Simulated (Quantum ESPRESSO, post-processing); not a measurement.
# Tuning the work function of Al(100), part 8 of 8

Wanted: work-function changes of Al(100) along a row of adsorbates.

Quantum ESPRESSO 7.5; plane-wave DFT, PBE, GBRV ultrasoft pseudopotentials.

So far. Step 10 (Projections on atomic orbitals, Se overlayer): The atomic orbitals miss 1.4 % of the occupied states; for empty states the projections can miss much more. Step 11 (Relaxation with pw.x, Te overlayer): The relaxation lowers the energy by 256 meV an atom. On the free atoms the largest force ends at 0.017 eV/Å.

### 12. Ground state, Te overlayer

Te.esm.in

```
&control
  prefix = 'Te.esm'
  outdir = './out'
  pseudo_dir = './pseudo'
  calculation = 'scf'
  tprnfor = .true.
/
&system
  ibrav = 0
  nat = 6
  ntyp = 2
  ecutwfc = 40
  ecutrho = 200
  occupations = 'smearing'
  smearing = 'mv'
  degauss = 0.02
  assume_isolated = 'esm'
  esm_bc = 'bc1'
/
&electrons
  conv_thr = 1e-07
  mixing_beta = 0.4
  electron_maxstep = 120
  mixing_mode = 'local-TF'
/
ATOMIC_SPECIES
  Al  26.9815  al_pbe_v1.uspp.F.UPF
  Te  127.6000  te_pbe_v1.uspp.F.UPF
CELL_PARAMETERS angstrom
  2.86378246380552 0.00000000000000 0.00000000000000
  0.00000000000000 2.86378246380552 0.00000000000000
  0.00000000000000 0.00000000000000 27.10000000000000
ATOMIC_POSITIONS crystal
  Al  0.000000000000 0.000000000000 -0.211292189800
  Al  0.500000000000 0.500000000000 -0.136568942500
  Al  0.000000000000 0.000000000000 -0.061845695300
  Al  0.500000000000 0.500000000000 0.013407742300
  Al  0.000000000000 0.000000000000 0.090076737300
  Te  0.500000000000 0.500000000000 0.211292189800
K_POINTS automatic
  8 8 1 0 0 0
```

Run with:

```sh
$ OMP_NUM_THREADS=1 mpirun -n 4 pw.x -nk 4 -in Te.esm.in > Te.esm.out
```

The program printed:

```text
[banner, memory and clock lines left out]
Program PWSCF v.7.5 starts
[citation notice left out]

[...]
Message from routine setup:
[...]
bravais-lattice index     =            0
     lattice parameter (alat)  =       5.4118  a.u.
     unit-cell volume          =    1499.8435 (a.u.)^3
     number of atoms/cell      =            6
     number of atomic types    =            2
     number of electrons       =        21.00
     number of Kohn-Sham states=           15
     kinetic-energy cutoff     =      40.0000  Ry
     charge density cutoff     =     200.0000  Ry
     scf convergence threshold =      1.0E-07
     mixing beta               =       0.4000
     number of iterations used =            8  local-TF  mixing
     Exchange-correlation= SLA  PW   PBE  PBE
                           (   1   4   3   4   0   0   0)

     Effective Screening Medium Method
     Boundary Conditions: Vacuum-Slab-Vacuum
     total charge in unit cell        =   0.0000
     grid points for fit at edges     =        4

[...]
PseudoPot. # 1 for Al read from file:
     ./pseudo/al_pbe_v1.uspp.F.UPF
     Pseudo is Ultrasoft + core correction, Zval =  3.0
     Generated by new atomic code, or converted to UPF format
     Using radial grid of  893 points,  3 beta functions with:
                l(1) =   0
                l(2) =   1
                l(3) =   2
     Q(r) pseudized with  8 coefficients,  rinner =    0.900   0.900   0.900
                                                       0.900   0.900

     PseudoPot. # 2 for Te read from file:
     ./pseudo/te_pbe_v1.uspp.F.UPF
     Pseudo is Ultrasoft + core correction, Zval =  6.0
     Generated by new atomic code, or converted to UPF format
     Using radial grid of  891 points,  5 beta functions with:
                l(1) =   0
                l(2) =   0
                l(3) =   1
                l(4) =   1
                l(5) =   2
     Q(r) pseudized with  6 coefficients,  rinner =    1.800   1.800   1.800
                                                       1.800   1.800

     atomic species   valence    mass     pseudopotential
     Al                3.00    26.98150     Al( 1.00)
     Te                6.00   127.60000     Te( 1.00)

      8 Sym. Ops. (no inversion) found

[...]
number of k points=    15  Marzari-Vanderbilt smearing, width (Ry)=  0.0200
[...]
Dense  grid:    71623 G-vectors     FFT dimensions: (  25,  25, 240)

     Smooth grid:    51267 G-vectors     FFT dimensions: (  24,  24, 216)

     Initial potential from superposition of free atoms

     starting charge      20.9875, renormalised to      21.0000

     negative rho (up, down):  1.493E-04 0.000E+00
     Starting wfcs are   24 randomized atomic wfcs

     per-process dynamical memory:    52.5 Mb

     Self-consistent Calculation

     iteration #  1     ecut=    40.00 Ry     beta= 0.40
     Davidson diagonalization with overlap
     ethr =  1.00E-02,  avg # of iterations =  4.4

     negative rho (up, down):  9.738E-06 0.000E+00

     total energy              =     -59.78975111 Ry
     estimated scf accuracy    <       2.75798397 Ry

     iteration #  2     ecut=    40.00 Ry     beta= 0.40
[...]
negative rho (up, down):  3.408E-03 0.000E+00

[...]
total energy              =     -59.71853724 Ry
     estimated scf accuracy    <       1.55508089 Ry

     iteration #  3     ecut=    40.00 Ry     beta= 0.40
[...]
negative rho (up, down):  4.834E-08 0.000E+00

[...]
total energy              =     -59.82652249 Ry
     estimated scf accuracy    <       0.34985519 Ry

     iteration #  4     ecut=    40.00 Ry     beta= 0.40
[...]
total energy              =     -59.86996804 Ry
     estimated scf accuracy    <       0.02202964 Ry

     iteration #  5     ecut=    40.00 Ry     beta= 0.40
[...]
total energy              =     -59.95200828 Ry
     estimated scf accuracy    <       0.02388025 Ry

     iteration #  6     ecut=    40.00 Ry     beta= 0.40
[...]
negative rho (up, down):  8.088E-06 0.000E+00

[...]
total energy              =     -59.94744993 Ry
     estimated scf accuracy    <       0.02592310 Ry

[...]
iteration # 29     ecut=    40.00 Ry     beta= 0.40
[...]
c_bands:  1 eigenvalues not converged
[...]
negative rho (up, down):  1.813E-04 0.000E+00

[...]
total energy              =     -59.94988109 Ry
     estimated scf accuracy    <       0.00000061 Ry

     iteration # 30     ecut=    40.00 Ry     beta= 0.40
[...]
c_bands:  1 eigenvalues not converged
[...]
negative rho (up, down):  1.640E-04 0.000E+00

[...]
total energy              =     -59.94988902 Ry
     estimated scf accuracy    <       0.00000047 Ry

     iteration # 31     ecut=    40.00 Ry     beta= 0.40
[...]
c_bands:  1 eigenvalues not converged
[...]
negative rho (up, down):  1.670E-04 0.000E+00

[...]
total energy              =     -59.94988744 Ry
     estimated scf accuracy    <       0.00000024 Ry

     iteration # 32     ecut=    40.00 Ry     beta= 0.40
[...]
negative rho (up, down):  1.778E-04 0.000E+00

[...]
End of self-consistent calculation

          k = 0.0000 0.0000 0.0000 (  6479 PWs)   bands (ev):

   -18.7400 -15.3338 -14.4298 -12.9656 -11.1140  -9.3417  -7.9792  -6.2770
    -3.3331  -1.2459  -0.5655  -0.5411  -0.5410   0.2770   0.5962

          k = 0.0000 0.1250 0.0000 (  6455 PWs)   bands (ev):

   -18.4634 -15.0522 -14.1496 -12.6874 -10.8381  -9.0699  -7.7118  -6.0199
    -3.2884  -3.0832  -2.1461  -1.3749  -0.9387  -0.2850  -0.2841

[...]
the Fermi energy is    -4.5416 ev

!    total energy              =     -59.94988453 Ry
     estimated scf accuracy    <       0.00000006 Ry
     smearing contrib. (-TS)   =      -0.00167971 Ry
     internal energy E=F+TS    =     -59.94820482 Ry

     The total energy is F=E-TS. E is the sum of the following terms:
     one-electron contribution =    1740.67345797 Ry
     hartree contribution      =    -869.27908004 Ry
     xc contribution           =     -35.72604149 Ry
     ewald contribution        =    -895.61654126 Ry

     convergence has been achieved in  32 iterations

     negative rho (up, down):  1.778E-04 0.000E+00

     Forces acting on atoms (cartesian axes, Ry/au):

     atom    1 type  1   force =     0.00000000    0.00000000   -0.00462361
     atom    2 type  1   force =     0.00000000    0.00000000    0.00359009
     atom    3 type  1   force =     0.00000000    0.00000000    0.00130865
     atom    4 type  1   force =     0.00000000    0.00000000   -0.00061316
     atom    5 type  1   force =     0.00000000    0.00000000    0.00018665
     atom    6 type  2   force =     0.00000000    0.00000000   -0.00009292

     Total force =     0.006033     Total SCF correction =     0.000742
     SCF correction compared to forces is large: reduce conv_thr to get better values

[...]
```

Run time: 44 s. Hardware: 4 MPI ranks of Arm Neoverse V1, shared host; peak memory 0.49 GiB; 2.9 min of CPU time.

Numbers from this step:

```
free energy                                                    : -815.6597 eV
Fermi energy                                                   : -4.542 eV
vacuum line at the lower end of the cell, over the Fermi level : 4.321 eV
vacuum line at the upper end of the cell, over the Fermi level : 4.762 eV
```

The potential energy, planar mean oscillates, so the rows of the table below give means over windows of 2 Å about each position, cut where the curve ends. Its maxima inside the range that stand out by 2 % of the span (Å: eV): -4.7: -2.05, -2.7: -2.01, -0.7: -1.91, 1.4: -1.73, 4.1: 2.98, 5.8: 26.7. Its minima: -5.8: -11.8, -3.7: -12.0, -1.7: -11.9, 0.3: -12.0, 2.5: -11.8, 4.7: -0.635, 6.7: -0.703.

Electrostatic potential energy of an electron; zero at the Fermi level. Table of potential energy, planar mean by z; means over each step:

```
z (Å)  potential energy, planar mean (eV)
  -12                                4.32
  -10                                4.32
   -8                                3.92
   -6                               -5.87
   -4                               -6.85
   -2                               -6.74
    0                               -6.78
    2                               -6.54
    4                               0.845
    6                                12.3
    8                                4.30
   10                                4.76
   12                                4.76
```

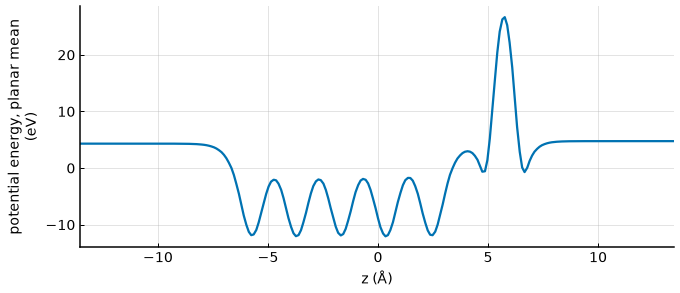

Potential energy, planar mean, plotted against z.

The covered face stands at 4.76 eV against 4.20 eV when clean.

Inside the slab this potential holds the local part of the pseudopotentials, which can be repulsive at the nuclei; only its value in the vacuum has a meaning of its own.

### 13. Projected density of states, Te overlayer

Te.pdos.in

```
&projwfc
  prefix = 'Te.esm'
  outdir = './out'
  filpdos = 'Te.pdos'
  Emin = -12.542
  Emax = -0.542
  DeltaE = 0.1
  ngauss = 0
  degauss = 0.01
/
```

Run with:

```sh
$ OMP_NUM_THREADS=1 mpirun -n 4 projwfc.x -in Te.pdos.in > Te.pdos.out
```

The program printed:

```text
[banner, memory and clock lines left out]
Program PROJWFC v.7.5 starts

          URL

     ./out/Te.esm.save/

     IMPORTANT: XC functional enforced from input :
     Exchange-correlation= PBE
                           (   1   4   3   4   0   0   0)
     Any further DFT definition will be discarded
     Please, verify this is what you really want

     negative rho (up, down):  1.778E-04 0.000E+00

     Gaussian broadening (read from input): ngauss,degauss=   0    0.010000

     Calling projwave ....
     one sub-group per band group will be used

     linear algebra parallelized on   4 procs

  Problem Sizes
  natomwfc =           24
  nx       =           12
  nbnd     =           15
  nkstot   =           15
  npwx     =         1720
  nkb      =           58

     Atomic states used for projection
     (read from pseudopotential files):

     state #   1: atom   1 (Al ), wfc  1 (l=0 m= 1)
     state #   2: atom   1 (Al ), wfc  2 (l=1 m= 1)
     state #   3: atom   1 (Al ), wfc  2 (l=1 m= 2)
     state #   4: atom   1 (Al ), wfc  2 (l=1 m= 3)
     state #   5: atom   2 (Al ), wfc  1 (l=0 m= 1)
     state #   6: atom   2 (Al ), wfc  2 (l=1 m= 1)
     state #   7: atom   2 (Al ), wfc  2 (l=1 m= 2)
     state #   8: atom   2 (Al ), wfc  2 (l=1 m= 3)
     state #   9: atom   3 (Al ), wfc  1 (l=0 m= 1)
     state #  10: atom   3 (Al ), wfc  2 (l=1 m= 1)
     state #  11: atom   3 (Al ), wfc  2 (l=1 m= 2)
     state #  12: atom   3 (Al ), wfc  2 (l=1 m= 3)
     state #  13: atom   4 (Al ), wfc  1 (l=0 m= 1)
     state #  14: atom   4 (Al ), wfc  2 (l=1 m= 1)
     state #  15: atom   4 (Al ), wfc  2 (l=1 m= 2)
     state #  16: atom   4 (Al ), wfc  2 (l=1 m= 3)
     state #  17: atom   5 (Al ), wfc  1 (l=0 m= 1)
     state #  18: atom   5 (Al ), wfc  2 (l=1 m= 1)
     state #  19: atom   5 (Al ), wfc  2 (l=1 m= 2)
     state #  20: atom   5 (Al ), wfc  2 (l=1 m= 3)
     state #  21: atom   6 (Te ), wfc  1 (l=0 m= 1)
     state #  22: atom   6 (Te ), wfc  2 (l=1 m= 1)
     state #  23: atom   6 (Te ), wfc  2 (l=1 m= 2)
     state #  24: atom   6 (Te ), wfc  2 (l=1 m= 3)

[... projections of each state ...]
Lowdin Charges:

     Atom #   1: total charge =   2.9522, s =  1.0850,
     Atom #   1: total charge =   2.9522, p =  1.8673, pz=  0.5908, px=  0.6383, py=  0.6383,
     Atom #   2: total charge =   2.9431, s =  0.9198,
     Atom #   2: total charge =   2.9431, p =  2.0233, pz=  0.6702, px=  0.6766, py=  0.6766,
     Atom #   3: total charge =   2.9830, s =  0.9522,
     Atom #   3: total charge =   2.9830, p =  2.0308, pz=  0.6560, px=  0.6874, py=  0.6874,
     Atom #   4: total charge =   2.9350, s =  0.9237,
     Atom #   4: total charge =   2.9350, p =  2.0113, pz=  0.6716, px=  0.6698, py=  0.6698,
     Atom #   5: total charge =   2.9684, s =  1.1049,
     Atom #   5: total charge =   2.9684, p =  1.8636, pz=  0.5811, px=  0.6412, py=  0.6412,
     Atom #   6: total charge =   5.9387, s =  1.8933,
     Atom #   6: total charge =   5.9387, p =  4.0454, pz=  1.6551, px=  1.1951, py=  1.1951,
     Spilling Parameter:   0.0133

Note: The following floating-point exceptions are signalling: IEEE_DIVIDE_BY_ZERO IEEE_UNDERFLOW_FLAG
Note: The following floating-point exceptions are signalling: IEEE_DIVIDE_BY_ZERO IEEE_UNDERFLOW_FLAG
Note: The following floating-point exceptions are signalling: IEEE_DIVIDE_BY_ZERO IEEE_UNDERFLOW_FLAG
Note: The following floating-point exceptions are signalling: IEEE_DIVIDE_BY_ZERO IEEE_UNDERFLOW_FLAG
```

Elapsed: 0.89 s, on 4 MPI ranks; peak memory 0.1 GiB.

Numbers from this step:

| Item | Value |
| --- | --- |
| spilling of the projection | 0.0133 |

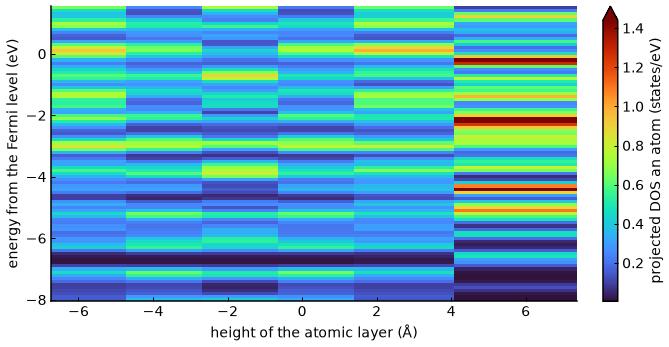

Projected DOS an atom over height of the atomic layer and energy from the Fermi level. Columns are the atomic layers from the bottom up.

The atomic orbitals miss 1.3 % of the occupied states; for empty states the projections can miss much more.

### 14. The series side by side

Against the clean face, with Pauling's electronegativity for orientation:

```
overlayer  electronegativity  height over the top plane (Å)  change of work function (eV)
        O               3.44                           0.58                         -0.35
       Se               2.55                           1.88                         +0.16
       Te                2.1                           3.28                         +0.56
```

All levels:

```
level  covered face (eV)  bare face (eV)  CPU time (s)
clean                4.2             4.2         73.69
    O              3.847           4.282         176.4
   Se              4.361           4.244         201.4
   Te              4.762           4.321         175.2
```

### 15. Worked from the printed numbers

Under Te the faces differ by +0.44 eV. By the Helmholtz relation p = −Δφ A/180.95 = -0.0200 e Å a cell, or -0.10 D.

### 16. What came out

| Item | Value |
| --- | --- |
| work function of the clean face | 4.20 eV |
| change under O | -0.35 eV |
| change under Se | +0.16 eV |
| change under Te | +0.56 eV |

What this shows: On a clean face of 4.20 eV the changes run from -0.35 eV (O) to +0.56 eV (Te) (PBE, GBRV ultrasoft). The changes run against electronegativity: the more electronegative atoms raise the work function less, as happens where they sink towards the surface. Of 4 overlayers planned, 3 are shown; the others were not run or did not converge. O lowers the work function although electronegative. The bare face moves by 0.12 eV over the row; it should not move at all, so the changes above are uncertain by about as much. Full 1×1 monolayers on one site are model structures; at this coverage neighbours depolarise each other, and real layers may take other sites or reconstruct. The upper layers were relaxed under PBE at the tabulated lattice constant.

Computed beside measured:

| quantity | measured | PBE, GBRV ultrasoft, clean |
| --- | --- | --- |
| work function (clean (100) face) (eV) | 4.32 | 4.20 (-0.12 eV) |

Measured values from arxiv:1702.08515 (2017).

**Verdict.** The work function is off by -0.12 eV: good agreement. The grades are ours: good and fair within 3 and 7 % for the work function. Other measurements of the same face can differ from the value quoted by 0.1 to 0.2 eV.

[Logs are printed without paths, hosts, clocks, repeated set-up lines and the standing remarks that a program may print on its own settings, such as how far it seeks lower states.]

[Hosts, paths, dates, database ids (printed as entryN), source tags and the programs' standing remarks are cut or masked in the printed files.]

[Maps of the electrostatic potential energy from the unnamed code leave out the sawtooth potential of an applied field or a dipole correction, so their vacuum need not be flat; planar profiles and work functions include it.]
